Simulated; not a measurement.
## CaSnO3 (R-3): band gap by G0W0 on HSE06

How far does one-shot GW move the HSE06 gap of CaSnO3 (R-3)?

Program: the unnamed code. Level of theory: HSE06, then G0W0 on it, plane waves, PAW. Results are calculated unless marked as measured.

## 1. Starting point

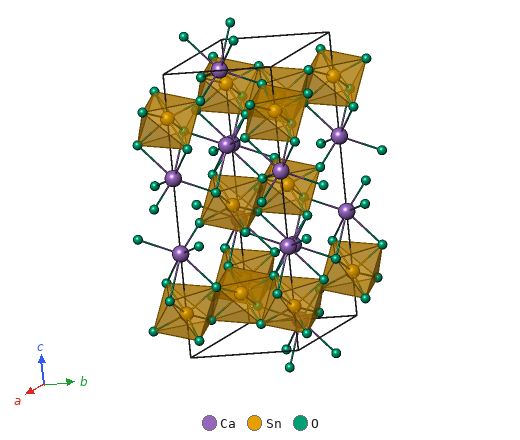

The starting structure, seen slightly off an axis (calcium purple, tin orange, oxygen teal). This picture shows the conventional cell, with its axes. Some periodic images of atoms are drawn too.

The cell and positions come from the Crystallography Open Database and are kept as given unless a step says otherwise. The default PAW set here is soft_2. Its files were made with PBE.

## 2. The starting point: HSE06

HSE06 mixes in a quarter of exact exchange at short range.

This step: DFT, HSE06, plane waves, PAW.

File input.yaml:

```yaml
crystal:
  lattice:
    - [2.7435189152, 1.5839713842, 5.0955018022]
    - [-2.7435189152, 1.5839713842, 5.0955018022]
    - [0.0, -3.1679427685, 5.0955018022]
  atoms:
    - { symbol: Ca, position: [0.633, 0.633, 0.633] }
    - { symbol: Ca, position: [0.367, 0.367, 0.367] }
    - { symbol: Sn, position: [0.8447, 0.8447, 0.8447] }
    - { symbol: Sn, position: [0.1553, 0.1553, 0.1553] }
    - { symbol: O, position: [0.8, 0.04, 0.447] }
    - { symbol: O, position: [0.04, 0.447, 0.8] }
    - { symbol: O, position: [0.447, 0.8, 0.04] }
    - { symbol: O, position: [0.2, 0.96, 0.553] }
    - { symbol: O, position: [0.96, 0.553, 0.2] }
    - { symbol: O, position: [0.553, 0.2, 0.96] }
kpoints:
  mp_grid: { grid: [4, 4, 4] }
  band_path:
    path:
      - [0.0, 0.0, 0.0]
      - [-0.5, -0.5, -0.5]
      - [-0.5, -0.23108797, -0.76891203]
      - [-0.23108797, 0.23108797, -0.5]
      - [0.0, 0.0, -0.5]
      - [0.0, 0.36554398, -0.36554398]
      - [-0.36554398, 0.0, -0.63445602]
      - [-0.5, 0.0, -0.5]
      - [0.1666666667, 0.3333333333, -0.1666666667]
    npoints: 1
hamiltonian:
  xc: hse06
scf:
  occupations: { method: fixed }
  n_extra_bands: 7
output:
  eigenvalues: true
  write_density: true
  write_potential: true
  elf: true
  volumetric_format: npy
```

The run is started by

```sh
$ dft run input.yaml --threads 3 --pin off --max-ram 64512MiB --backend cuda --events-out ev --progress --plain --runs-dir out --devices 1 --max-vram 24GiB  # rebuilt from the run's record
```

Numbers of over 12 decimals in the logs are rounded to 6 here.

What it wrote:

```text
scf.n_extra_bands = 7 over 42 filled bands (N_el = 84.0): the run solves 49 bands
GPUs: using 1 of 1 available (devices: 1).
Engine: dft, x86_64-unknown-linux-gnu
Pseudopotentials: kind: paw
Pseudopotential: Ca, paw, valence charge 10, recommended cutoff 420 eV (normal), Ca.paw
Pseudopotential: Sn, paw, valence charge 14, recommended cutoff 420 eV (normal), Sn.paw
Pseudopotential: O, paw, valence charge 6, recommended cutoff 420 eV (normal), O.paw
Functional definition: HSE06
  parameter a = 0.25
  parameter omega = 0.11/bohr
  exchange = pbe_x - a*pbe_x_sr(omega) + a*exact_x_sr(omega)
  correlation = pbe_c
davidson cushion auto → on  (no smearing: the cushion is to keep the highest requested band from converging to the state above it; pin scf.eigensolver.cushion to override)
device memory: the entry about to start is reckoned to put 3.4 GiB on a device that reports 66.5 GiB free (of which the cap on the GPU budget leaves the run 24.0 GiB)
GPU FFT provider: cuFFT
GPU libraries: cuBLAS 13.8.2, cuFFT 12.4.0, cuSOLVER 12.3.4
Crystal: 10 atoms, lattice volume = 132.860 Å³
Basis set: ecut = 420 eV, 2579 PW (Γ)
Bands: 49, of which v1, the nominal top of the filled ones, is band 42 counted from 1 (41 counted from 0)
Symmetry: 6 space group operations
Space group: R-3 (ITA 148), of the structure as read, at distance tolerance 5.1e-5 Å
k-points: 14 of 64
Non-local potential: Ca, projectors of the file, l = 0: 3, l = 1: 2, l = 2: 2
Non-local potential: Sn, projectors of the file, l = 0: 2, l = 1: 2, l = 2: 2, l = 3: 2
Non-local potential: O, projectors of the file, l = 0: 2, l = 1: 2, l = 2: 1
PAW form: soft (Blöchl's): semilocal exchange-correlation on the pseudo side does not see the compensation charge
PAW frozen core: Ca, regenerated for the run's functional, and the local potential with it (the file was generated under x = pbe(κ = 0.804, μ = 0.219515), c = pbe(β = 0.066725))
PAW frozen core: Sn, regenerated for the run's functional, and the local potential with it (the file was generated under x = pbe(κ = 0.804, μ = 0.219515), c = pbe(β = 0.066725))
PAW frozen core: O, regenerated for the run's functional, and the local potential with it (the file was generated under x = pbe(κ = 0.804, μ = 0.219515), c = pbe(β = 0.066725))
PAW one-centre angular grid: Ca, 110 points (default); XC on 64 Gauss nodes
PAW one-centre angular grid: Sn, 590 points (default); XC on 64 Gauss nodes
PAW one-centre angular grid: O, 110 points (default); XC on 96 Gauss nodes
Initial density: superposition of atomic densities (neutral atoms: chi_scale 0, normalization atom), corrected by the library's trained network
Initial wavefunctions: pseudopotential atomic-orbital guess
GPU buffer pool allocated for 91125 grid points (all kernels)
GPU transforms: local potential and band sums: pruned to the plane-wave sphere, on 45×45×45
Functional: x = pbe(κ = 0.804, μ = 0.219515), c = pbe(β = 0.066725), warm-up for x = pbe(κ = 0.804, μ = 0.219515) + 0.25 (exact − pbe) at short range (hse, ω = 0.207870 Å⁻¹), c = pbe(β = 0.066725); HSE06 as pw.x's `hse` composes it (authors' and Libxc's form: `xc: wpbeh`)
SCF iter   1: F=—  HF=-19093.724871 eV  |F-HF|=—  |Δ(HF+E_count)|=         —  Δρ=1.35e-3  dr2=1.23e-3  ethr=1.77e-3  ⟨swp⟩=10.5  Hψ=3813  notcnv=0
preconditioner: auto → none  [insulator: Δε(μ)=3.443 eV  Ē_g=17.577 eV  n_scr=34 (ndim 8)  ℏωp=28.8 eV  f_vac=0.048]
SCF iter   2: F=-19093.729520 eV  HF=-19093.729361 eV  |F-HF|=1.59e-4  |Δ(HF+E_count)|=   4.49e-3  Δρ=8.22e-4  dr2=5.03e-4  ethr=1.46e-6  ⟨swp⟩=5.5  Hψ=2913  notcnv=0  defer=1
SCF 1 stopped early in 2 iterations: F = -19093.729520 eV  dr2 = 5.03e-4
  greatest PAW one-centre occupation: 0.996 electrons in one spin orbital (limit 2), on the Sn atom at site 3 (counted from 0), in its partial waves of l = 2
device memory: the entry about to start is reckoned to put 4.0 GiB on a device that reports 66.5 GiB free (of which the cap on the GPU budget leaves the run 24.0 GiB)
GPU FFT provider: cuFFT
GPU libraries: cuBLAS 13.8.2, cuFFT 12.4.0, cuSOLVER 12.3.4
Initial density: handed on by an earlier stage of this run
Initial wavefunctions: those handed on with the density
GPU buffer pool allocated for 91125 grid points (all kernels)
GPU transforms: local potential and band sums: pruned to the plane-wave sphere, on 45×45×45
Functional: x = pbe(κ = 0.804, μ = 0.219515) + 0.25 (exact − pbe) at short range (hse, ω = 0.207870 Å⁻¹), c = pbe(β = 0.066725); HSE06 as pw.x's `hse` composes it (authors' and Libxc's form: `xc: wpbeh`)
Exchange kernel: α = 0.2500, screened, ω = 0.2079 Å⁻¹, Wigner–Seitz truncation, v(0) = 1046.2774 eV·Å³, q-mesh 4×4×4, nearest image of the exchange supercell L = 21.95 Å, pair-density grid 25×25×25, without the augmentation charges, whose exchange is taken in its separable form by FFT convolution over the k-point mesh (sized by the pseudopotential files, 32×32×40 at the most), smooth part of the exact exchange by density-matrix convolution in up to 4.12 GiB of GPU memory as planned if the GPU has room (build and FFT work areas not counted)
Frozen-core exchange: fock
SCF iter   1: F=—  HF=-19102.710983 eV  |F-HF|=—  |Δ(HF+E_count)|=         —  Δρ=8.93e-3  dr2=9.10e-2  ethr=5.99e-6  ⟨swp⟩=9.0  Hψ=3674  notcnv=0
preconditioner: auto → none  [insulator: Δε(μ)=5.048 eV  Ē_g=20.307 eV  n_scr=34 (ndim 8)  ℏωp=28.8 eV  f_vac=0.047]
SCF iter   2: F=—  HF=-19102.683370 eV  |F-HF|=—  |Δ(HF+E_count)|=   2.76e-2  Δρ=5.35e-3  dr2=1.68e-2  ethr=5.99e-6  ⟨swp⟩=5.0  Hψ=2645  notcnv=0
SCF iter   3: F=—  HF=-19102.720495 eV  |F-HF|=—  |Δ(HF+E_count)|=   3.71e-2  Δρ=2.68e-3  dr2=8.59e-3  ethr=5.99e-6  ⟨swp⟩=5.0  Hψ=2261  notcnv=0
iter 4 solved again at ethr=2.00e-7 eV; its pass at ethr=5.99e-6 eV (dr2=1.68e-4 eV) is discarded
SCF iter   4: F=—  HF=-19102.717765 eV  |F-HF|=—  |Δ(HF+E_count)|=   2.73e-3  Δρ=4.23e-4  dr2=3.11e-4  ethr=2.00e-7  ⟨swp⟩=3.1  Hψ=3480  notcnv=0
SCF iter   5: F=—  HF=-19102.718945 eV  |F-HF|=—  |Δ(HF+E_count)|=   1.18e-3  Δρ=5.20e-4  dr2=3.29e-4  ethr=2.00e-7  ⟨swp⟩=5.7  Hψ=2189  notcnv=0
SCF iter   6: F=-19102.718834 eV  HF=-19102.718846 eV  |F-HF|=1.23e-5  |Δ(HF+E_count)|=   9.90e-5  Δρ=1.06e-4  dr2=2.03e-5  ethr=2.00e-7  ⟨swp⟩=4.0  Hψ=2124  notcnv=0
SCF 2 stopped early in 6 iterations: F = -19102.718834 eV  dr2 = 2.03e-5
  greatest PAW one-centre occupation: 0.996 electrons in one spin orbital (limit 2), on the Ca atom at site 1 (counted from 0), in its partial waves of l = 0
hybrid outer 1: dexx = +4.518e-2 eV, tail = 2.16e-4 eV
GPU FFT provider: cuFFT
GPU libraries: cuBLAS 13.8.2, cuFFT 12.4.0, cuSOLVER 12.3.4
GPU buffer pool allocated for 91125 grid points (all kernels)
GPU transforms: local potential and band sums: pruned to the plane-wave sphere, on 45×45×45
Exchange kernel: α = 0.2500, screened, ω = 0.2079 Å⁻¹, Wigner–Seitz truncation, v(0) = 1046.2774 eV·Å³, q-mesh 4×4×4, nearest image of the exchange supercell L = 21.95 Å, pair-density grid 25×25×25, without the augmentation charges, whose exchange is taken in its separable form by FFT convolution over the k-point mesh (sized by the pseudopotential files, 32×32×40 at the most), smooth part of the exact exchange by density-matrix convolution in up to 4.12 GiB of GPU memory as planned if the GPU has room (build and FFT work areas not counted)
Frozen-core exchange: fock
SCF iter   1: F=—  HF=-19102.717596 eV  |F-HF|=—  |Δ(HF+E_count)|=         —  Δρ=7.43e-5  dr2=6.27e-6  ethr=1.29e-6  ⟨swp⟩=4.6  Hψ=1662  notcnv=0
preconditioner: auto → none  [insulator: Δε(μ)=5.038 eV  Ē_g=20.249 eV  n_scr=34 (ndim 8)  ℏωp=28.8 eV  f_vac=0.055]
iter 2 solved again at ethr=4.02e-10 eV; its pass at ethr=6.55e-9 eV (dr2=3.37e-7 eV) is discarded
SCF iter   2: F=—  HF=-19102.717599 eV  |F-HF|=—  |Δ(HF+E_count)|=   3.69e-6  Δρ=2.65e-5  dr2=6.46e-7  ethr=4.02e-10  ⟨swp⟩=2.0  Hψ=4042  notcnv=0
SCF iter   3: F=—  HF=-19102.717603 eV  |F-HF|=—  |Δ(HF+E_count)|=   3.95e-6  Δρ=9.88e-6  dr2=1.13e-7  ethr=4.02e-10  ⟨swp⟩=6.8  Hψ=2809  notcnv=0  defer=7
SCF iter   4: F=-19102.717603 eV  HF=-19102.717603 eV  |F-HF|=5.19e-9  |Δ(HF+E_count)|=   5.96e-8  Δρ=3.95e-6  dr2=1.18e-8  ethr=1.29e-10  ⟨swp⟩=4.0  Hψ=2200  notcnv=0
SCF 3 converged in 4 iterations: F = -19102.717603 eV  dr2 = 1.18e-8
hybrid outer 2: dexx = +3.547e-6 eV, tail = 1.15e-7 eV, Δε = 2.92e-3 eV (about 9.41e-5 eV left of the loop's levels)
device memory: the entry about to start is reckoned to put 1.3 GiB on a device that reports 66.5 GiB free (of which the cap on the GPU budget leaves the run 24.0 GiB)
NSCF: frozen V_eff on 9 k-points
hybrid SCF converged: 2 outer / 10 inner (+2 warm-up), last move |dexx| = 3.55e-6 eV, tail = 1.15e-7 eV
Stability not checked: this state was not tested for a lower state beside it, because the functional holds exact exchange (a hybrid, or Hartree-Fock), whose exchange loop this test does not read (fock_operator; see scf.lower_state_search)
Free energy (F): -19102.717603 eV
Frozen-core exchange: fock
Harris-Foulkes:  -19102.717603 eV  (|F-HF|=5.19e-9)
Internal energy: -19102.717603 eV  (E = F + TS)
E sigma→0 (E₀):  -19102.717603 eV
Fermi energy:    6.584071 eV
--- Per-component energies (eV) ---
  E_band       = -536.388343
  E_kinetic    = 2005.853025
  E_local      = -5359.791794  (includes V_loc(G=0)·N_el)
  E_nonlocal   = 348.909597
  E_hartree    = 2420.209039
  E_xc         = -1175.161502
  E_vxc        = -875.948936  (∫ρ·V_xc dr)
  E_exx        = -249.517289  (= α·E_x^exact, valence–valence)
  E_paw        = -11034.164200  (= ΣΔE_a)
  E_vpaw       = -996.807184  (= ΣTr[D̂ρ^β])
  E_aug_tail   = 0.014530  (compensation charges beyond the density's cutoff)
  E_ewald      = -6059.122345
  E_core_change = 0.053336  (= ΣΔE_core)
  E_smearing   = -0.000000  (= −TS)
  E_closure    = 0.000000  (closes the sum)
  Σ components = -19102.717603   (vs F -19102.717603, Δ=0.00e0)
--- Band table (eV; the first three rows and the last of 14) ---
  k-point 0: bands = [... 38 lower, 6.2279, 6.2379, 6.2915, 6.2915, 11.6223, 15.1801, 15.4512, 15.4512, ... 3 higher]
  k-point 1: bands = [... 38 lower, 6.2380, 6.2739, 6.3731, 6.5108, 12.6948, 14.8961, 15.1313, 15.2706, ... 3 higher]
  k-point 2: bands = [... 38 lower, 6.3185, 6.3497, 6.3691, 6.3711, 14.1140, 14.7260, 15.1608, 15.2088, ... 3 higher]
  k-point 13: bands = [... 38 lower, 6.3972, 6.3972, 6.3981, 6.3981, 13.1335, 14.8588, 15.6715, 15.6715, ... 3 higher]
```

Wall time 36 s (1 × NVIDIA H100 80GB HBM3 (shared by 3 runs) with 3 threads of AMD EPYC 7R13 (Zen 3), shared host); peak memory 1.6 GiB; 73 s of CPU time.

Reading the cycles: dr2 is the Hartree energy of the density residual (eV), the measure of convergence; HF is the Harris–Foulkes estimate of the energy, which meets the free energy F at convergence.

This step gave:

* gap: 5.028 eV
* valence top at: k = (0.167, 0.333, -0.167)
* conduction bottom at: Γ
* least direct gap: 5.331 eV
* exact-exchange fraction: 0.25

Over mesh and listed points the gap is 5.028 eV, from k = (0.167, 0.333, -0.167) to k = Γ. The least direct gap found is 5.331 eV, at k = Γ. On the 4×4×4 mesh alone the same run gives 5.038 eV, so that mesh misses an edge of HSE06: 5.038 − 5.028 = +0.010 eV.

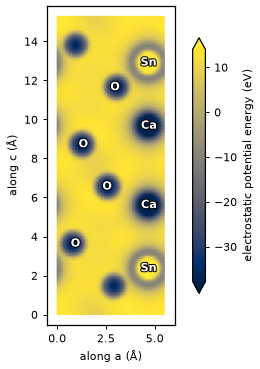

Electrostatic potential energy in the ac plane of the conventional cell at fractional y = 0.000, with atoms of Ca and Sn and O within 0.2 Å of it. With pseudopotentials it is smooth inside the atoms' cores, unlike the true potential. The map starts off the cell's origin, so that atoms lie inside it.

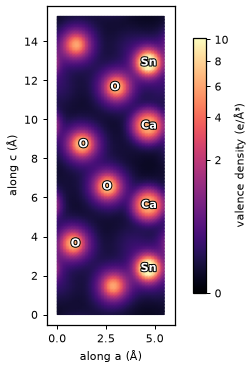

Valence density in the ac plane of the conventional cell at fractional y = 0.000, with atoms of Ca and Sn and O within 0.2 Å of it. It is the smooth field of the valence electrons, not physical close to the nuclei. The map starts off the cell's origin, so that atoms lie inside it. The colour scale is stretched toward low values.

[end of part 1 of 2]

[Paths, hosts, dates, memory and timing lines, banners, echoed tables and standing remarks are left out of the program output.]

[Logs are printed without paths, hosts, clocks, repeated set-up lines and the standing remarks that a program may print on its own settings, such as how far it seeks lower states.]

[Runs of the session that timed out or met a known fault of the program may be left out.]

[Cells called generated may have been cut or substituted from an entry of the Crystallography Open Database or the Materials Project.]

[Hosts, paths, dates, database ids (printed as entryN), source tags and the programs' standing remarks are cut or masked in the printed files.]

[Where an RPA ε∞ is given, it is that of the G0W0 mesh and is not shown converged in it. Names of k-points follow the symmetry that the program found, which can be lower than the space group named. Band edges on a path are those of the sampled points; other points can move an edge, and change direct to indirect where valleys lie close.]

[Hybrid gaps are those of their k-mesh and are not shown converged in it.]
